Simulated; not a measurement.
Single-point calculation, with input and output: C$_{3}$H$_{6}$ClNO

C$_{3}$H$_{6}$ClNO, computed with RKS B97M-V/ANO-RCC-VTZP.

Some settings of this run were made unusual or wrong on purpose. The geometry comes from this level: PBE0-D4/def2-TZVP.

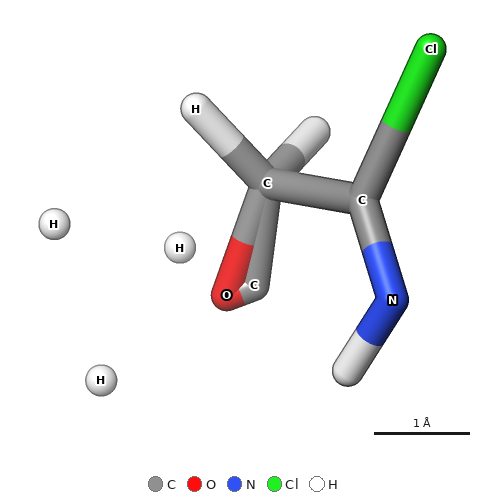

*The structure (stick view, seen at a tilt). Sticks are drawn by distance; a stretched bond gets none, so the picture shows separate pieces.*

### Outcome

- outcome: converged
- total energy: −18755.5048 eV
- SCF solution under orbital rotations: stable
- largest force (length of the vector): 3705.346 eV/Å
- dipole moment: 4.76 D
- hardware: 4 threads of Arm Neoverse V2, 23 GiB of memory available, shared host
- wall time: 79 s (CPU time 5 min)
- peak memory: 1.2 GiB

The input was spoiled on purpose: two atoms are placed far too close. The program still converged, but the numbers can't be taken as results for the intended system.

### The input
```yaml
crystal:
  periodic: [false, false, false]
  atoms:
    - {symbol: C, position_ang: [0.284063, -0.525872, -0.171376]}
    - {symbol: O, position_ang: [0.284063, -0.525872, -0.471376]}
    - {symbol: C, position_ang: [-0.114486, 0.407140, 0.355863]}
    - {symbol: C, position_ang: [-1.194583, -0.177109, 1.287882]}
    - {symbol: N, position_ang: [-1.717149, -1.307292, 1.244766]}
    - {symbol: Cl, position_ang: [-1.692771, 1.025802, 2.541814]}
    - {symbol: H, position_ang: [1.458075, -0.830934, -2.082380]}
    - {symbol: H, position_ang: [2.095260, 0.222189, -0.844459]}
    - {symbol: H, position_ang: [0.883635, 0.852410, -1.938528]}
    - {symbol: H, position_ang: [-0.488116, 1.383777, -0.045471]}
    - {symbol: H, position_ang: [0.705784, 0.780952, 0.977280]}
    - {symbol: H, position_ang: [-1.256995, -1.810713, 0.517100]}
basis:
  gaussian: {orbitals: ANO-RCC-VTZP}
hamiltonian: {xc: {name: B97M-V}}
output: {forces: true}
```

Run as:
```bash
dft run in.yaml --threads 4 --pin off --events-out ev --progress --plain --max-ram 10444MiB
```

### The program's output
```
Functional definition: B97M-V
  name "B97M-V"
  cite "Mardirossian & Head-Gordon, J. Chem. Phys. 142, 074111 (2015) doi:10.1063/1.4907719"
  cite "Becke, J. Chem. Phys. 107, 8554 (1997) doi:10.1063/1.475007"
  cite "Vydrov & Van Voorhis, J. Chem. Phys. 133, 244103 (2010) doi:10.1063/1.3521275"
  # Of w^i u^j: cxij and so on, Table III.
  parameter cx00 = 1.000
  parameter cx01 = 1.308
  parameter cx02 = 1.901
  parameter cx10 = 0.416
  parameter cx11 = 3.070
  parameter css00 = 1.000
  parameter css02 = -1.855
  parameter css10 = -5.668
  parameter css32 = -20.497
  parameter css42 = -20.364
  parameter cos00 = 1.000
  parameter cos01 = 1.573
  parameter cos03 = -6.298
  parameter cos10 = 2.535
  parameter cos32 = -6.427
  parameter b = 6.0
  parameter c = 0.01
  gx(w, u) = cx00 + cx01*u + cx02*u^2 + (cx10 + cx11*u)*w
  gss(w, u) = css00 + css02*u^2 + css10*w + (css32*w^3 + css42*w^4)*u^2
  gos(w, u) = cos00 + cos01*u + cos03*u^3 + cos10*w + cos32*w^3*u^2
  exchange = spin_sum(e_x_unif_s*gx(b97_w, b97_u_x))
  correlation = spin_sum(e_c_pw_mod_same_spin*gss(b97_w, b97_u_same))
      + integral(e_c_pw_mod_opposite_spin*gos(b97_w_opposite, b97_u_opposite)) + vv10(b, c)
1757 factors; their error is unknown
mean field evaluation 1: about -18719.7875 eV, gradient 1.5e2 eV
mean field evaluation 2: about -18644.4655 eV, gradient 2.0e2 eV
mean field evaluation 4: about -18730.2051 eV, gradient 8.2e1 eV
mean field evaluation 8: about -18755.2371 eV, gradient 7.8e0 eV
mean field evaluation 16: about -18751.4805 eV, gradient 2.2e1 eV
mean field evaluation 32: about -18755.5048 eV, gradient 1.8e-3 eV
mean field evaluation 64: about -18754.4554 eV, gradient 1.5e0 eV
a density is far from that of the atoms, so the factors are made again for it
1746 factors; integrals over basis functions are off by at most 6.6e-4 eV
mean field -18755.50469382 eV, -689.2520845603 hartree, gradient 2.4e-5 eV, S^2 0.000000; 0 other end points of the search recorded, 0 dependent functions left out
the calculation of the forces begins
reference -18755.50480325 eV, -689.2520885818 hartree; 28, 28 occupied and 240, 240 virtual orbitals, 1746 factors
Total energy: -18755.50480325 eV, -689.2520885818 hartree
Relativity: scalar
Atom 0 at     0.284063    -0.525872    -0.171376 Å, force     2.458806     0.075081  3668.134782 eV/Å
Atom 1 at     0.284063    -0.525872    -0.471376 Å, force    17.384194   -36.669358 -3705.124214 eV/Å
Atom 2 at    -0.114486     0.407140     0.355863 Å, force   -16.998837    38.174321    35.280283 eV/Å
Atom 3 at    -1.194583    -0.177109     1.287882 Å, force    -0.826536     2.668315     1.155882 eV/Å
Atom 4 at    -1.717149    -1.307292     1.244766 Å, force     0.015502     0.696222     0.709306 eV/Å
Atom 5 at    -1.692771     1.025802     2.541814 Å, force     0.414372    -1.126768    -1.006800 eV/Å
Atom 6 at     1.458075    -0.830934    -2.082380 Å, force    -1.787768    -0.350550    -0.166282 eV/Å
Atom 7 at     2.095260     0.222189    -0.844459 Å, force    -0.459120     0.217695     1.729134 eV/Å
Atom 8 at     0.883635     0.852410    -1.938528 Å, force     0.065904    -1.635104     0.770270 eV/Å
Atom 9 at    -0.488116     1.383777    -0.045471 Å, force    -0.682747     0.010983     0.193937 eV/Å
Atom 10 at     0.705784     0.780952     0.977280 Å, force    -0.108593    -0.605710    -0.565864 eV/Å
Atom 11 at    -1.256995    -1.810713     0.517100 Å, force     0.524823    -1.455127    -1.110432 eV/Å
Dipole moment:    -0.759267     0.192722     0.606655 e Å
```
